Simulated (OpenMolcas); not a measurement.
# Tb²⁺ among point charges: CASSCF levels and susceptibility

How does a field of 7 point charges split the states of Tb²⁺, and what χT follows?

The numbers are computed with OpenMolcas 26.06 (state-averaged CASSCF, spin-orbit coupling by RASSI with atomic mean-field integrals), except any that are marked as measured or tabulated.

### Step 1. The atom as given

```
Species                           : Tb²⁺ (terbium, Z = 65, 63 electrons)
Basis                             : ANO-RCC-VDZP [7s6p4d2f1g], 68 functions
Scalar Hamiltonian                : DKH2, point nucleus
Inactive shells                   : 1s 2s 2p 3s 3p 3d 4s 4p 4d 5s 5p
Active space                      : 9 electrons in 7 orbitals (4f)
Some configurations of this space : 4f9
Orbitals                          : optimised for the highest spin of each parity, averaged over all roots
```

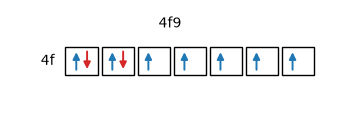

The shells outside the core, filled by Hund's rule for the drawing.

The ion sits among 7 point charges of -1 e arranged as a pentagonal bipyramid (D5h), 2.8 Å from the ion, with the axial distance 3.024 Å.

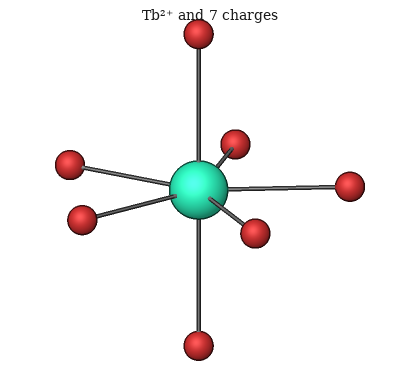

The ion and the point charges (red).

The work runs as a chain of OpenMolcas steps in one folder; each step below is one input file. Labels, J, g values, rates, χT and fits are worked out afterwards by a script from the matrices that RASSI stores.

### Step 2. Basis and integrals

a.inp reads:

```
&GATEWAY
Coord
1

Tb 0.0 0.0 0.0
Basis=ANO-RCC-VDZP
Group=NoSym
NoMove
AngMom=0.0 0.0 0.0
AMFI
XField
7 Angstrom 0
2.800000 0.000000 0.000000 -1.000000
0.865248 2.662958 0.000000 -1.000000
-2.265248 1.645799 0.000000 -1.000000
-2.265248 -1.645799 0.000000 -1.000000
0.865248 -2.662958 0.000000 -1.000000
0.000000 0.000000 3.024000 -1.000000
0.000000 0.000000 -3.024000 -1.000000
&SEWARD
```

Output:

```text
Basis set label: TB.ANO-RCC...7S6P4D2F1G.

      Electronic valence basis set:
      ------------------
      Associated Effective Charge  65.000000 au
      Associated Actual Charge     65.000000 au
      Nuclear Model: Point charge

      Shell  nPrim  nBasis  Cartesian Spherical Contaminant
         s      25       7        X
         p      22       6        X
         d      15       4                 X
         f      11       2                 X
         g       4       1                 X
                  Relativistic Douglas-Kroll-Hess integrals:
                    - DKH order of Hamiltonian: 2
                    - DKH order of Properties : 0
                  Atomic mean-field integrals
```

### Step 3. CASSCF: sextets, 21 roots

a.inp reads:

```
&RASSCF
FileOrb=start.orb
Symmetry=1
Spin=6
nActEl=9 0 0
Inactive=27
Ras2=7
CIRoot=21 21 1
SDav=21
CIMx=300
Iter=120 100
PrWF=0.3
OrbListing=Nothing
MaxOrb=0
>>> COPY $Project.JobIph JOB001
```

start.orb holds the contracted functions of the basis, ordered by shell, or the orbitals of the step before.

Output, cut to the lines that bear on the results:

```text
[...]
      Number of active orbitals                  7
[...]
      Spin quantum number                      2.5
[...]
      Active orbitals                            7
[...]
      Number of CSFs                            21
      Number of root(s) required                21
[...]
      Convergence after 13 iterations
[...]
      Natural orbitals and occupation numbers for root  1
      sym 1:   1.018874   1.363807   1.617319   1.000000   1.617319   1.363807   1.018874
      Natural orbitals and occupation numbers for root  2
      sym 1:   1.021503   1.373476   1.605021   1.605021   1.373476   1.021503   1.000000
      Natural orbitals and occupation numbers for root  3
      sym 1:   1.000000   1.373476   1.605021   1.373476   1.605021   1.021503   1.021503
::    RASSCF root number  1 Total energy: -11700.62557199
::    RASSCF root number  2 Total energy: -11700.62538539
::    RASSCF root number  3 Total energy: -11700.62538539
[...]
::    RASSCF root number 18 Total energy: -11700.59276882
::    RASSCF root number 19 Total energy: -11700.47947799
::    RASSCF root number 20 Total energy: -11700.47947799
::    RASSCF root number 21 Total energy: -11700.47645403
```

### Step 4. Reference wave functions, quartets, 162 roots

a.inp reads:

```
&RASSCF
FileOrb=start.orb
Symmetry=1
Spin=4
nActEl=9 0 0
Inactive=27
Ras2=7
CIRoot=162 162 1
SDav=224
CIMx=300
Iter=120 100
PrWF=0.3
OrbListing=Nothing
MaxOrb=0
CIOnly
>>> COPY $Project.JobIph JOB002
```

Output, cut to the lines that bear on the results:

```text
[...]
      Number of active orbitals                  7
[...]
      Spin quantum number                      1.5
[...]
      Active orbitals                            7
[...]
      Number of CSFs                           224
      Number of root(s) required               162
[...]
      Natural orbitals and occupation numbers for root  1
      sym 1:   1.110995   1.432597   1.340983   1.230850   1.340983   1.432597   1.110995
      Natural orbitals and occupation numbers for root  2
      sym 1:   1.086091   1.415902   1.440951   1.242344   1.350688   1.384021   1.080003
      Natural orbitals and occupation numbers for root  3
      sym 1:   1.080003   1.415902   1.350688   1.086091   1.384021   1.440951   1.242344
::    RASSCF root number  1 Total energy: -11700.52168359
::    RASSCF root number  2 Total energy: -11700.52161418
::    RASSCF root number  3 Total energy: -11700.52161418
[...]
::    RASSCF root number 27 Total energy: -11700.51909763
::    RASSCF root number 28 Total energy: -11700.51909763
::    RASSCF root number 29 Total energy: -11700.51901686
::    RASSCF root number 30 Total energy: -11700.51900540
```

CIOnly: the orbitals of an earlier block are kept, and only the CI is solved.

### Step 5. Reference wave functions, doublets, 162 roots

a.inp reads:

```
&RASSCF
FileOrb=start.orb
Symmetry=1
Spin=2
nActEl=9 0 0
Inactive=27
Ras2=7
CIRoot=162 162 1
SDav=490
CIMx=300
Iter=120 100
PrWF=0.3
OrbListing=Nothing
MaxOrb=0
CIOnly
>>> COPY $Project.JobIph JOB003
```

Output, cut to the lines that bear on the results:

```text
[...]
      Number of active orbitals                  7
[...]
      Spin quantum number                      0.5
[...]
      Active orbitals                            7
[...]
      Number of CSFs                           490
      Number of root(s) required               162
[...]
      Natural orbitals and occupation numbers for root  1
      sym 1:   1.195941   1.102761   1.102761   1.406429   1.498084   1.498084   1.195941
      Natural orbitals and occupation numbers for root  2
      sym 1:   1.563070   1.460410   1.027720   1.318036   1.098268   1.274502   1.257994
      Natural orbitals and occupation numbers for root  3
      sym 1:   1.098268   1.027720   1.563070   1.318036   1.460410   1.257994   1.274502
::    RASSCF root number  1 Total energy: -11700.46950445
::    RASSCF root number  2 Total energy: -11700.46947597
::    RASSCF root number  3 Total energy: -11700.46947597
[...]
::    RASSCF root number 27 Total energy: -11700.46206601
::    RASSCF root number 28 Total energy: -11700.46206601
::    RASSCF root number 29 Total energy: -11700.46192923
::    RASSCF root number 30 Total energy: -11700.46192880
```

CIOnly: the orbitals of an earlier block are kept, and only the CI is solved.

### Step 6. RASSI: spin-orbit coupling between the states

a.inp reads:

```
&RASSI
NrOfJobIphs=3 21 108 40
1 2 3 4 5 6 7 8 9 10 11 12 13 14 15 16 17 18 19 20 21
1 2 3 4 5 6 7 8 9 10 11 12 13 14 15 16 17 18 19 20 21 22 23 24 25 26 27
28 29 30 31 32 33 34 35 36 37 38 39 40 41 42 43 44 45 46 47 48 49 50 51
52 53 54 55 56 57 58 59 60 61 62 63 64 65 66 67 68 69 70 71 72 73 74 75
76 77 78 79 80 81 82 83 84 85 86 87 88 89 90 91 92 93 94 95 96 97 98 99
100 101 102 103 104 105 106 107 108
1 2 3 4 5 6 7 8 9 10 11 12 13 14 15 16 17 18 19 20 21 22 23 24 25 26 27
28 29 30 31 32 33 34 35 36 37 38 39 40
IphNames
JOB001
JOB002
JOB003
EJob
SpinOrbit
DIPRint=1.0
SOCoupling=1000.0
Subsets=2
Property=9
'ANGMOM' 1 'ANGMOM' 2 'ANGMOM' 3 'MLTPL  1' 1 'MLTPL  1' 2 'MLTPL  1' 3
'AMFI' 1 'AMFI' 2 'AMFI' 3
SOProperty=3
'ANGMOM' 1 'ANGMOM' 2 'ANGMOM' 3
```

Output:

```text
SPIN-FREE ENERGIES:
  (Shifted by EMIN (a.u.) =     -11700.6255719873)

 SF State       Relative EMIN(au)   Rel lowest level(eV)    D:o, cm**(-1)      L_eff

     1             0.0000000000        0.0000000000              0.0000         5.0
     2             0.0001866005        0.0050776582             40.9541         5.0
     3             0.0001866005        0.0050776582             40.9541         5.0
     4             0.0007064986        0.0192248056            155.0585         5.0
     5             0.0007064986        0.0192248056            155.0585         5.0
     6             0.0014460233        0.0393482988            317.3654         5.0
     7             0.0014460233        0.0393482988            317.3654         5.0
     8             0.0022139610        0.0602449476            485.9083         5.0
     9             0.0022139610        0.0602449476            485.9083         5.0
    10             0.0026239387        0.0714010092            575.8880         5.0
    11             0.0026241387        0.0714064509            575.9319         5.0
    12             0.0320951411        0.8733532813           7044.0693         3.0
    13             0.0320951411        0.8733532813           7044.0693         3.0
    14             0.0326839792        0.8893763816           7173.3043         3.0
    15             0.0327876136        0.8921964168           7196.0494         3.0
    16             0.0327876136        0.8921964168           7196.0494         3.0
    17             0.0328031651        0.8926195963           7199.4626         3.0
    18             0.0328031651        0.8926195963           7199.4626         3.0
    22             0.1038883969        2.8269472958          22800.8676         6.0
    23             0.1039578116        2.8288361658          22816.1024         6.0
    24             0.1039578116        2.8288361658          22816.1024         6.0
    25             0.1041629919        2.8344194046          22861.1342         6.0
    26             0.1041629919        2.8344194046          22861.1342         6.0
    27             0.1044707539        2.8427940368          22928.6802         6.0
    28             0.1044707539        2.8427940368          22928.6802         6.0
    29             0.1048354345        2.8527174994          23008.7183         6.0
    30             0.1048354345        2.8527174994          23008.7183         6.0
    31             0.1051204805        2.8604739985          23071.2787         6.0
    32             0.1051207244        2.8604806349          23071.3322         6.0
    33             0.1051987192        2.8626029819          23088.4501         6.0
    34             0.1051987192        2.8626029819          23088.4501         6.0
    35             0.1052119059        2.8629618085          23091.3443         9.0
    36             0.1052119059        2.8629618085          23091.3443         9.0
    37             0.1055358528        2.8717768536          23162.4424         3.0
    38             0.1055360627        2.8717825640          23162.4884         3.1
    39             0.1055360627        2.8717825640          23162.4884         3.1
    40             0.1057316972        2.8771060521          23205.4253         3.0
    41             0.1057316972        2.8771060521          23205.4253         3.0
    42             0.1058354190        2.8799284657          23228.1896         9.0
    43             0.1058354190        2.8799284657          23228.1896         9.0
Eigenvalues of complex Hamiltonian:
   -----------------------------------
  (Shifted by EMIN (a.u.) =     -11700.6255719873)

 SO State       Relative EMIN(au)   Rel lowest level(eV)    D:o, cm**(-1)     J-value

     1            -0.0232987070        0.0000000000              0.0000         7.5
     2            -0.0232987070        0.0000000000              0.0000         7.5
     3            -0.0231627925        0.0036984198             29.8298         7.4
     4            -0.0231627925        0.0036984198             29.8298         7.4
     5            -0.0228996073        0.0108600562             87.5923         7.1
     6            -0.0228996073        0.0108600562             87.5923         7.1
     7            -0.0225279896        0.0209722889            169.1529         6.7
     8            -0.0225279896        0.0209722889            169.1529         6.7
     9            -0.0220801414        0.0331588577            267.4442         6.1
    10            -0.0220801414        0.0331588577            267.4442         6.1
    11            -0.0216064535        0.0460485638            371.4067         5.3
    12            -0.0216064535        0.0460485638            371.4067         5.3
    13            -0.0211815274        0.0576113897            464.6672         4.2
    14            -0.0211815274        0.0576113897            464.6672         4.2
    15            -0.0209083890        0.0650438649            524.6142         2.3
    16            -0.0209083890        0.0650438649            524.6142         2.3
    17            -0.0099526149        0.3631656656           2929.1286         6.5
    18            -0.0099526149        0.3631656656           2929.1286         6.5
    19            -0.0098356650        0.3663480351           2954.7962         6.3
    20            -0.0098356650        0.3663480351           2954.7962         6.3
    21            -0.0096041198        0.3726487016           3005.6145         6.0
    22            -0.0096041198        0.3726487016           3005.6145         6.0
    23            -0.0092675876        0.3818062096           3079.4748         5.6
    24            -0.0092675876        0.3818062096           3079.4748         5.6
    25            -0.0088515791        0.3931263759           3170.7781         4.9
    26            -0.0088515791        0.3931263759           3170.7781         4.9
    27            -0.0084007859        0.4053930831           3269.7157         3.8
    28            -0.0084007859        0.4053930831           3269.7157         3.8
    29            -0.0079504722        0.4176467437           3368.5482         2.1
    30            -0.0079504722        0.4176467437           3368.5482         2.1
    31            -0.0001111624        0.6309652300           5089.0778         5.5
    32            -0.0001111624        0.6309652300           5089.0778         5.5
    33            -0.0000111863        0.6336857206           5111.0200         5.3
    34            -0.0000111863        0.6336857206           5111.0200         5.3
    35             0.0001981704        0.6393826041           5156.9685         4.9
    36             0.0001981704        0.6393826041           5156.9685         4.9
    37             0.0005290424        0.6483860904           5229.5865         4.4
    38             0.0005290424        0.6483860904           5229.5865         4.4
    39             0.0009858067        0.6608152822           5329.8347         3.5
    40             0.0009858067        0.6608152822           5329.8347         3.5
    41             0.0015934659        0.6773505300           5463.2005         1.9
Weights of the five most important spin-orbit-free states for each spin-orbit state.

 SO State  Total energy (au)           Spin-free states, spin, and weights
 -------------------------------------------------------------------------------------------------------
    1        -0.023299       1 2.5  0.3826    2 2.5  0.2343    3 2.5  0.2343    4 2.5  0.0505    5 2.5  0.0505
    2        -0.023299       1 2.5  0.3826    2 2.5  0.2343    3 2.5  0.2343    4 2.5  0.0505    5 2.5  0.0505
    3        -0.023163       1 2.5  0.2532    3 2.5  0.2246    2 2.5  0.2246    4 2.5  0.1086    5 2.5  0.1086
    4        -0.023163       1 2.5  0.2532    3 2.5  0.2246    2 2.5  0.2246    4 2.5  0.1086    5 2.5  0.1086
    5        -0.022900       5 2.5  0.1873    4 2.5  0.1873    3 2.5  0.1773    2 2.5  0.1773    1 2.5  0.0891
    6        -0.022900       5 2.5  0.1873    4 2.5  0.1873    3 2.5  0.1773    2 2.5  0.1773    1 2.5  0.0891
    7        -0.022528       5 2.5  0.2183    4 2.5  0.2183    7 2.5  0.1470    6 2.5  0.1470    3 2.5  0.0833
    8        -0.022528       5 2.5  0.2183    4 2.5  0.2183    7 2.5  0.1470    6 2.5  0.1470    3 2.5  0.0833
    9        -0.022080       7 2.5  0.2362    6 2.5  0.2362    5 2.5  0.1406    4 2.5  0.1406    8 2.5  0.0936
   10        -0.022080       7 2.5  0.2362    6 2.5  0.2362    5 2.5  0.1406    4 2.5  0.1406    8 2.5  0.0936
   11        -0.021606       7 2.5  0.2197    6 2.5  0.2197    8 2.5  0.2189    9 2.5  0.2189   10 2.5  0.0402
   12        -0.021606       7 2.5  0.2197    6 2.5  0.2197    8 2.5  0.2189    9 2.5  0.2189   10 2.5  0.0402
```

These steps: 91 s of run time, 1 thread, shared host.

Spin-free states:

```tsv
state	degeneracy	E (cm-1)	free-ion L (%)
sextet	1	0	H (100)
sextet	2	41	H (100)
sextet	2	155	H (100)
sextet	2	317	H (100)
sextet	2	486	H (100)
sextet	2	576	H (100)
sextet	2	7044	F (100)
sextet	1	7173	F (100)
sextet	2	7196	F (100)
sextet	2	7199	F (100)
quartet	1	22801	I (100)
quartet	2	22816	I (99)
quartet	2	22861	I (99)
quartet	2	22929	I (98)
quartet	2	23009	I (100)
quartet	2	23071	I (100)
quartet	2	23088	I (100)
quartet	2	23091	M (100)
quartet	3	23162	F (97)
quartet	2	23205	F (99)
quartet	2	23228	M (100)
quartet	2	23270	F (98)
quartet	2	23316	M (100)
quartet	2	23368	M (100)
```

With spin-orbit coupling:

| E (cm-1) | Degeneracy | 2S+1 | J | abs mJ (%) | g |
| --- | --- | --- | --- | --- | --- |
| 0.0 | 2 | 6 | 7.50 | 1/2 (100) | 1.36 10.64 10.64 |
| 29.8 | 2 | 6 | 7.50 | 3/2 (100) | 0.00 0.00 4.07 |
| 87.6 | 2 | 6 | 7.50 | 5/2 (100) | 0.00 0.00 6.77 |
| 169.2 | 2 | 6 | 7.50 | 7/2 (100) | 0.00 0.00 9.44 |
| 267.4 | 2 | 6 | 7.50 | 9/2 (100) | 0.00 0.00 12.08 |
| 371.4 | 2 | 6 | 7.50 | 11/2 (100) | 0.00 0.00 14.69 |
| 464.7 | 2 | 6 | 7.50 | 13/2 (100) | 0.00 0.00 17.30 |
| 524.6 | 2 | 6 | 7.50 | 15/2 (100) | 0.00 0.00 19.92 |
| 2929 | 2 | 6 | 6.50 | 1/2 (100) | 1.32 9.00 9.00 |
| 2955 | 2 | 6 | 6.50 | 3/2 (100) | 0.00 0.00 3.96 |
| 3006 | 2 | 6 | 6.50 | 5/2 (100) | 0.00 0.00 6.56 |
| 3079 | 2 | 6 | 6.50 | 7/2 (100) | 0.00 0.00 9.11 |
| 3171 | 2 | 6 | 6.50 | 9/2 (100) | 0.00 0.00 11.60 |
| 3270 | 2 | 6 | 6.50 | 11/2 (100) | 0.00 0.00 14.08 |
| 3369 | 2 | 6 | 6.50 | 13/2 (100) | 0.00 0.00 16.60 |
| 5089 | 2 | 6 | 5.50 | 1/2 (100) | 1.26 7.31 7.31 |
| 5111 | 2 | 6 | 5.50 | 3/2 (100) | 0.00 0.00 3.77 |
| 5157 | 2 | 6 | 5.50 | 5/2 (100) | 0.00 0.00 6.20 |
| 5230 | 2 | 6 | 5.50 | 7/2 (100) | 0.00 0.00 8.53 |
| 5330 | 2 | 6 | 5.50 | 9/2 (100) | 0.00 0.00 10.81 |
| 5463 | 2 | 6 | 5.50 | 11/2 (100) | 0.00 0.00 13.13 |
| 6749 | 2 | 6 | 4.50 | 1/2 (100) | 1.17 5.52 5.52 |
| 6772 | 2 | 6 | 4.49 | 3/2 (100) | 0.00 0.00 3.44 |
| 6826 | 2 | 6 | 4.49 | 5/2 (100) | 0.00 0.00 5.50 |

The table of states holds 24 of 90 computed; the rest, higher up, is left out. Principal g values are given for doublets only; a zero marks a field direction without first-order Zeeman splitting.

Powder χT (cm³ K/mol): 7.78 at 2 K, 8.76 at 5 K, 10.22 at 10 K, 11.89 at 20 K, 13.21 at 50 K, 13.69 at 100 K, 13.86 at 150 K, 13.94 at 200 K, 13.99 at 250 K, 14.02 at 300 K.

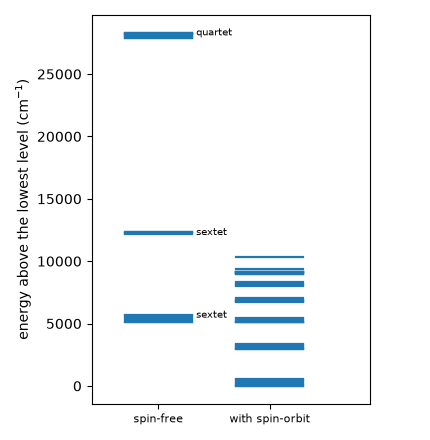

The states in the field without (left) and with (right) spin-orbit coupling.

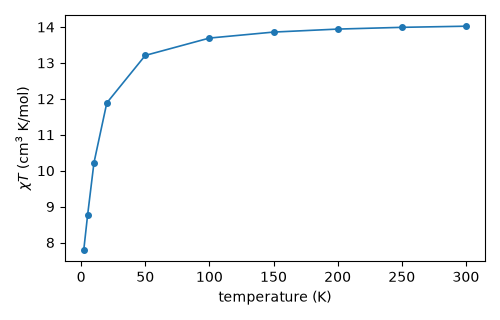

χT against temperature.

Stevens parameters of the J = 15/2 multiplet, 525 cm⁻¹ wide (cm⁻¹): B20 = 3.244e+00, B40 = -3.269e-03, B60 = -1.972e-06.

Orbitals of the lowest block (energies include the constant potential of the surroundings):

```tsv
shell	space	energy (hartree)	mean occupation	⟨r²⟩ (bohr²)
1s	inactive	-1916.9375	2.000	0.000598
2s	inactive	-321.7240	2.000	0.00980
2p	inactive	-286.2897	6.000	0.00792
3s	inactive	-72.6158	2.000	0.0650
3p	inactive	-61.3936	6.000	0.0652
3d	inactive	-46.4318	10.000	0.0549
4s	inactive	-14.6001	2.000	0.332
4p	inactive	-10.7965	6.000	0.374
4d	inactive	-5.3928	10.000	0.456
4f	RAS2		9.000	0.928
5s	inactive	-1.3209	2.000	2.07
5p	inactive	-0.3279	6.000	2.84
```

### Step 7. Outcome

```
                                            quantity                               value
                                              method                              CASSCF
                              spin-free ground state  sextet, 1-fold in its orbital part
first state of the same spin within the active space                   sextet at 41 cm⁻¹
                                        lowest level      2-fold, g = 1.36, 10.64, 10.64
                                          next level                           29.8 cm⁻¹
                                         χT at 300 K                     14.02 cm³ K/mol
                           effective moment at 300 K                            10.59 μB
```

**Reading.** The spin-free ground state (sextet) comes to 100 % from free-ion H terms and keeps the highest spin of the shell. The quartets, doublets rest on orbitals optimised for another spin in at least one step, which raises them against the optimised states. Not all states of the active space went into the spin-orbit step. High states of lower spin are left out of the spin-orbit mixing, and CASSCF puts spin-flip levels too high. This is an electrostatic model: the charges have no orbitals.

Run time: the OpenMolcas run behind this took 91 s on one thread (processor not recorded).
